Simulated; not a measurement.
# Run report: Li₄V₂OF₇, geometry relaxation (part 1 of 3)

System: Li₄V₂OF₇ (Cm, 14 atoms in the cell).
Method: DFT r2SCAN, scalar-relativistic, plane waves, PAW, spin-polarised.

The structure derives from a Materials Project entry. Figures and captions count atoms from 1; the log counts them from 0 in places.

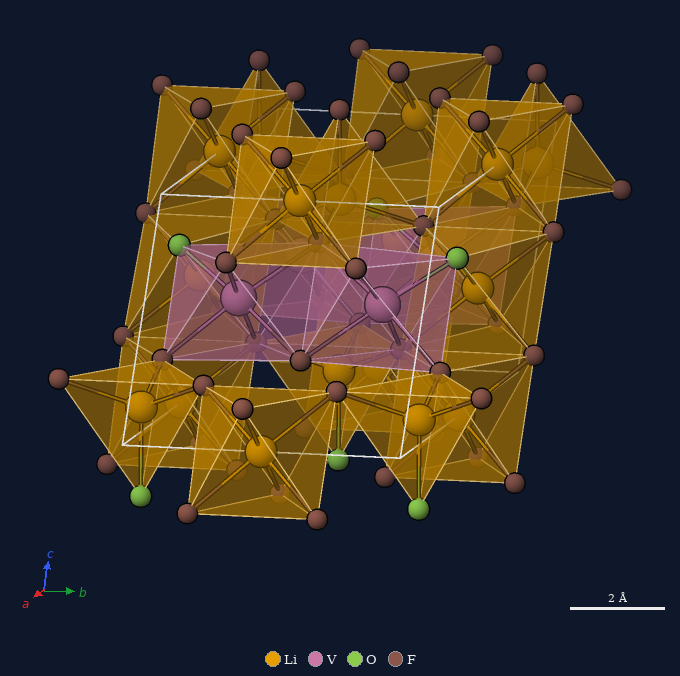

*The input geometry (polyhedral view of the cell 2 times as large as that of the calculation, set on its symmetry axes, seen slightly off an axis; polyhedra are completed across the faces of the cell). An atom can appear more than once, as a periodic image.*

Input file:
```yaml
crystal:
  lattice:
    - [5.148038, -3.076874, 0.0]
    - [5.148038, 3.076874, 0.0]
    - [-3.39645, 0.0, 4.866501]
  atoms:
    - { symbol: Li, position: [0.49816, 0.49816, 0.999032] }
    - { symbol: Li, position: [0.492759, 0.492759, 0.490732] }
    - { symbol: Li, position: [0.126247, 0.126247, 0.89059] }
    - { symbol: Li, position: [0.881618, 0.881618, 0.124991] }
    - { symbol: V, position: [0.491427, 0.009202, 0.48587], spin: 2.01 }
    - { symbol: V, position: [0.009202, 0.491427, 0.48587], spin: 2.01 }
    - { symbol: O, position: [0.251815, 0.251815, 0.28951] }
    - { symbol: F, position: [0.743682, 0.276412, 0.261738] }
    - { symbol: F, position: [0.276412, 0.743682, 0.261738] }
    - { symbol: F, position: [0.743801, 0.743801, 0.720609] }
    - { symbol: F, position: [0.743488, 0.743488, 0.250825] }
    - { symbol: F, position: [0.257248, 0.257248, 0.746907] }
    - { symbol: F, position: [0.251368, 0.729822, 0.745714] }
    - { symbol: F, position: [0.729822, 0.251368, 0.745714] }
basis:
  ecutwfc: 500
kpoints:
  mp_grid: { grid: [6, 6, 6] }
hamiltonian:
  xc: r2scan
scf:
  occupations: { method: gaussian, width: 0.02 }
output:
  forces: true
  stress: true
  eigenvalues: true
  populations: true
magnetization:
  spin_polarized: true
relax:
  adjacent_minimum: "off"
  f_tol: 0.02
  max_steps: 70
  cell: { stress_tol: 0.1 }
```

Run as:
```bash
dft run input.yaml --threads 2 --pin off --max-ram 5120MiB --backend cpu --events-out ev --progress --plain --runs-dir out
```

What the program printed:
```
Engine: dft, x86_64-unknown-linux-gnu
Pseudopotentials: kind: paw
Pseudopotential: Li, paw, valence charge 3, recommended cutoff 500 eV (meta_gga), Li.paw
Pseudopotential: V, paw, valence charge 13, recommended cutoff 500 eV (meta_gga), V.paw
Pseudopotential: O, paw, valence charge 6, recommended cutoff 500 eV (meta_gga), O.paw
Pseudopotential: F, paw, valence charge 7, recommended cutoff 500 eV (meta_gga), F.paw
Functional definition: r2SCAN
  parameter k0 = 0.174
  parameter k1 = 0.065
  parameter a1 = 4.9479
  exchange = r2scan_x(k0 = k0, k1 = k1, a1 = a1)
  correlation = r2scan_c
Crystal: 14 atoms, lattice volume = 154.169 Å³
Basis set: ecut = 500 eV, 3911 PW (Γ), exchange–correlation on 180×180×180 points (64 copies of the dense FFT grid, shifted against one another)
Bands: 63, of which v1, the nominal top of the filled ones, is band 47 counted from 1 (46 counted from 0)
Symmetry: 2 space group operations
Space group: Cm (ITA 8), of the structure as read, at distance tolerance 5.4e-5 Å
Magnetic group: BNS 8.32 (UNI 39), of the structure as read, at distance tolerance 5.4e-5 Å
k-points: 68 of 216 (time reversal used)
Non-local potential: Li, projectors of the file, l = 0: 3, l = 1: 2, l = 2: 1
Non-local potential: V, projectors of the file, l = 0: 3, l = 1: 2, l = 2: 3, l = 3: 1
Non-local potential: O, projectors of the file, l = 0: 2, l = 1: 2, l = 2: 1
Non-local potential: F, projectors of the file, l = 0: 2, l = 1: 2, l = 2: 1
PAW form: soft (Blöchl's): semilocal exchange-correlation on the pseudo side does not see the compensation charge
PAW frozen core: V, regenerated for the run's functional (the file was generated under x = pbe(κ = 0.804, μ = 0.2195149727645171), c = pbe(β = 0.06672455060314922))
PAW frozen core: O, regenerated for the run's functional (the file was generated under x = pbe(κ = 0.804, μ = 0.2195149727645171), c = pbe(β = 0.06672455060314922))
PAW frozen core: F, regenerated for the run's functional (the file was generated under x = pbe(κ = 0.804, μ = 0.2195149727645171), c = pbe(β = 0.06672455060314922))
PAW one-centre angular grid: Li, 302 points (default); XC on 327 of its mesh's 2665 points in the sphere
PAW one-centre angular grid: V, 590 points (default); XC on 160 Gauss nodes
PAW one-centre angular grid: O, 302 points (default); XC on 160 Gauss nodes
PAW one-centre angular grid: F, 302 points (default); XC on 160 Gauss nodes
Initial density: superposition of atomic densities (chi_scale 0.1, normalization cell, long waves kept (reshape's long-wave potential 0.13 eV rms))
Starting moments: Σ|m| = 4.02 μB on 2 of 14 sites
Initial wavefunctions: pseudopotential atomic-orbital guess
Functional: x = r2scan, c = r2scan; τ floored in thin density (d = 2e-4 eV/Å³)
SCF iter   1: F=—  HF=-12920.237882 eV  |F-HF|=—  |Δ(HF+E_count)|=         —  Δρ=1.27e-1 (↑1.27e-1 ↓7.69e-2)  dr2=7.29e1  dr2_τ=5.06e-1  dr2_m=1.81e0  M=5.000 μB ∫|m|=5.280 μB  β_m=1.00  ethr=3.10e-3  ⟨swp⟩=6.0  Hψ=33052  notcnv=0  defer=83
Mixer restart at iter 1: flushing history
preconditioner: auto → Kerker (q_TF=auto, 2.508 Å⁻¹)  [metal: Δε(μ)=0.003 eV  Ē_g=13.996 eV  σ=0.020 eV  W_gap=0.08  n_scr=50 (ndim 8)  ℏωp=24.8 eV  f_vac=0.000  D(μ)=8.38/eV (n_scr^D=64)]
spin=Collinear: Kerker preconditioning applied to the charge; magnetization (m = ρ↑ − ρ↓) channel mixes plain (no charge-response kernel on spin).
SCF iter   2: F=—  HF=-12914.551522 eV  |F-HF|=—  |Δ(HF+E_count)|=    5.69e0  Δρ=4.72e-2 (↑4.13e-2 ↓4.72e-2)  dr2=2.02e1  dr2_τ=1.31e-1  dr2_m=7.50e-2  M=5.000 μB ∫|m|=5.142 μB  β_m=1.00  ethr=3.10e-3  ⟨swp⟩=3.0  Hψ=18264  notcnv=0  defer=1223  κ⁻¹=1.0e0(r=1)
preconditioner: auto → Resta (q_TF=auto, 2.508 Å⁻¹)  ε∞=3.7  [insulator: Δε(μ)=0.220 eV  Ē_g=14.992 eV  σ=0.020 eV  W_gap=1.00  n_scr=50 (ndim 8)  ℏωp=24.8 eV  f_vac=0.000  D(μ)=0.00/eV (n_scr^D=0)  ε∞_Penn≈3.7]
spin=Collinear: Resta preconditioning applied to the charge; magnetization (m = ρ↑ − ρ↓) channel mixes plain (no charge-response kernel on spin).
SCF iter   3: F=—  HF=-12911.882200 eV  |F-HF|=—  |Δ(HF+E_count)|=    2.67e0  Δρ=2.13e-2 (↑1.98e-2 ↓2.13e-2)  dr2=4.58e0  dr2_τ=2.30e-2  dr2_m=2.03e-2  M=5.000 μB ∫|m|=5.170 μB  β_m=1.00  ethr=3.10e-3  ⟨swp⟩=3.0  Hψ=18183  notcnv=0  defer=1208  κ⁻¹=5.2e-2(r=2)
SCF iter   4: F=—  HF=-12911.159433 eV  |F-HF|=—  |Δ(HF+E_count)|=   7.23e-1  Δρ=1.36e-2 (↑1.26e-2 ↓1.36e-2)  dr2=1.16e0  dr2_τ=1.48e-2  dr2_m=2.75e-3  M=5.000 μB ∫|m|=5.234 μB  β_m=1.00  ethr=3.10e-3  ⟨swp⟩=2.7  Hψ=17311  notcnv=0  defer=1217  κ⁻¹=1.2e-2(r=3)
SCF iter   5: F=—  HF=-12911.100384 eV  |F-HF|=—  |Δ(HF+E_count)|=   5.90e-2  Δρ=7.35e-3 (↑6.57e-3 ↓7.35e-3)  dr2=2.35e-1  dr2_τ=4.60e-3  dr2_m=1.52e-3  M=5.000 μB ∫|m|=5.270 μB  β_m=1.00  ethr=1.24e-3  ⟨swp⟩=3.4  Hψ=16172  notcnv=0  defer=1187  κ⁻¹=1.2e-3(r=4)
SCF iter   6: F=—  HF=-12911.200988 eV  |F-HF|=—  |Δ(HF+E_count)|=         —  Δρ=2.38e-3 (↑2.37e-3 ↓2.38e-3)  dr2=3.67e-2  dr2_τ=5.61e-4  dr2_m=3.55e-4  M=5.000 μB ∫|m|=5.258 μB  β_m=1.00  ethr=2.52e-4  ⟨swp⟩=2.2  Hψ=16212  notcnv=0  defer=1193
Mixer restart at iter 6: flushing history
SCF iter   7: F=—  HF=-12911.200677 eV  |F-HF|=—  |Δ(HF+E_count)|=   3.11e-4  Δρ=1.79e-3 (↑1.79e-3 ↓1.74e-3)  dr2=2.30e-2  dr2_τ=2.97e-4  dr2_m=3.16e-5  M=5.000 μB ∫|m|=5.262 μB  β_m=1.00  ethr=3.95e-5  ⟨swp⟩=2.0  Hψ=10339  notcnv=0  defer=1193  κ⁻¹=1.0e0(r=1)
SCF iter   8: F=—  HF=-12911.202689 eV  |F-HF|=—  |Δ(HF+E_count)|=         —  Δρ=7.33e-4 (↑6.70e-4 ↓7.33e-4)  dr2=4.34e-3  dr2_τ=4.76e-5  dr2_m=3.01e-5  M=5.000 μB ∫|m|=5.268 μB  β_m=1.00  ethr=2.47e-5  ⟨swp⟩=2.0  Hψ=10367  notcnv=0  defer=1193
Mixer restart at iter 8: flushing history
SCF iter   9: F=—  HF=-12911.203068 eV  |F-HF|=—  |Δ(HF+E_count)|=   3.79e-4  Δρ=5.13e-4 (↑4.91e-4 ↓5.13e-4)  dr2=2.56e-3  dr2_τ=1.83e-5  dr2_m=3.27e-6  M=5.000 μB ∫|m|=5.268 μB  β_m=1.00  ethr=4.66e-6  ⟨swp⟩=1.1  Hψ=8587  notcnv=0  defer=1193  κ⁻¹=1.0e0(r=1)
SCF iter  10: F=—  HF=-12911.203797 eV  |F-HF|=—  |Δ(HF+E_count)|=   7.29e-4  Δρ=2.81e-4 (↑2.81e-4 ↓2.71e-4)  dr2=7.09e-4  dr2_τ=5.91e-6  dr2_m=3.06e-6  M=5.000 μB ∫|m|=5.269 μB  β_m=1.00  ethr=2.75e-6  ⟨swp⟩=2.2  Hψ=10692  notcnv=0  defer=1193  κ⁻¹=4.2e-2(r=2)
SCF iter  11: F=—  HF=-12911.204102 eV  |F-HF|=—  |Δ(HF+E_count)|=   3.04e-4  Δρ=1.00e-4 (↑7.71e-5 ↓1.00e-4)  dr2=7.41e-5  dr2_τ=4.22e-7  dr2_m=9.57e-7  M=5.000 μB ∫|m|=5.271 μB  β_m=1.00  ethr=7.63e-7  ⟨swp⟩=2.0  Hψ=13185  notcnv=0  defer=1193  κ⁻¹=1.1e-2(r=3)
SCF iter  12: F=—  HF=-12911.204113 eV  |F-HF|=—  |Δ(HF+E_count)|=   1.09e-5  Δρ=5.50e-5 (↑5.50e-5 ↓5.39e-5)  dr2=1.42e-5  dr2_τ=2.78e-7  dr2_m=1.04e-7  M=5.000 μB ∫|m|=5.271 μB  β_m=1.00  ethr=7.97e-8  ⟨swp⟩=2.0  Hψ=12308  notcnv=0  defer=1193  κ⁻¹=2.5e-3(r=4)
SCF iter  13: F=—  HF=-12911.204114 eV  |F-HF|=—  |Δ(HF+E_count)|=   1.11e-6  Δρ=2.74e-5 (↑2.62e-5 ↓2.74e-5)  dr2=2.82e-6  dr2_τ=6.94e-8  dr2_m=4.35e-8  M=5.000 μB ∫|m|=5.270 μB  β_m=1.00  ethr=1.52e-8  ⟨swp⟩=2.7  Hψ=13650  notcnv=0  defer=1193  κ⁻¹=5.0e-4(r=5)
SCF iter  14: F=—  HF=-12911.204116 eV  |F-HF|=—  |Δ(HF+E_count)|=   2.64e-6  Δρ=1.19e-5 (↑1.19e-5 ↓1.14e-5)  dr2=6.77e-7  dr2_τ=1.28e-8  dr2_m=3.11e-9  M=5.000 μB ∫|m|=5.270 μB  β_m=1.00  ethr=3.03e-9  ⟨swp⟩=2.0  Hψ=14464  notcnv=0  defer=1193  κ⁻¹=1.1e-4(r=6)
SCF iter  15: F=—  HF=-12911.204117 eV  |F-HF|=—  |Δ(HF+E_count)|=   8.12e-7  Δρ=4.81e-6 (↑4.81e-6 ↓4.65e-6)  dr2=1.22e-7  dr2_τ=2.29e-9  dr2_m=1.34e-9  M=5.000 μB ∫|m|=5.270 μB  β_m=1.00  ethr=7.28e-10  ⟨swp⟩=2.5  Hψ=14380  notcnv=0  defer=1193  κ⁻¹=1.8e-5(r=7)
SCF iter  16: F=—  HF=-12911.204117 eV  |F-HF|=—  |Δ(HF+E_count)|=   6.33e-8  Δρ=2.71e-6 (↑2.59e-6 ↓2.71e-6)  dr2=3.25e-8  dr2_τ=7.47e-10  dr2_m=1.23e-10  M=5.000 μB ∫|m|=5.270 μB  β_m=1.00  ethr=1.31e-10  ⟨swp⟩=2.5  Hψ=12994  notcnv=0  defer=1193  κ⁻¹=4.3e-6(r=8)
SCF iter  17: F=-12911.204117 eV  HF=-12911.204117 eV  |F-HF|=4.21e-9  |Δ(HF+E_count)|=   1.55e-8  Δρ=1.62e-6 (↑1.62e-6 ↓1.21e-6)  dr2=1.06e-8  dr2_τ=2.51e-10  dr2_m=1.72e-10  M=5.000 μB ∫|m|=5.270 μB  ethr=3.49e-11  ⟨swp⟩=9.6  Hψ=39831  notcnv=0
SCF 1 converged in 17 iterations: F = -12911.204117 eV  dr2 = 1.06e-8
  greatest PAW one-centre occupation: 1.005 electrons in one spin orbital (limit 2), on the V atom at site 5 (counted from 0), in its partial waves of l = 1
relax step   1: F+E_penalty+E_count = -12911.20411723 eV  Δ(F+E_penalty+E_count) = +0.000e0 eV  max|allowed force component| = 2.175e-1 eV/Å  Δτ_max = 0.0000 Å  P = -3.865 GPa  Ω = 154.169 Å³  (17 SCF iters, dr2 threshold 1.00e-7 eV, accepted)
Crystal: 14 atoms, lattice volume = 150.791 Å³
Basis set: ecut = 500 eV, 3823 PW (Γ), exchange–correlation on 180×180×180 points (64 copies of the dense FFT grid, shifted against one another)
Initial density: handed on by an earlier stage of this run
Starting moments: Σ|m| = 4.02 μB on 2 of 14 sites; this step starts from the density that it was given
Initial wavefunctions: those handed on with the density
iter 1 solved again at ethr=1.57e-5 eV; its pass at ethr=3.10e-3 eV (dr2=1.46e-2 eV) is discarded
```

Cost: the r2SCAN cell relaxation behind this (14 atoms in its input) needed 12 min (wall time) on 2 threads of AMD EPYC 7B13 (Zen 3), with a peak memory of 1.7 GiB. The host was shared, and the program was a development build.
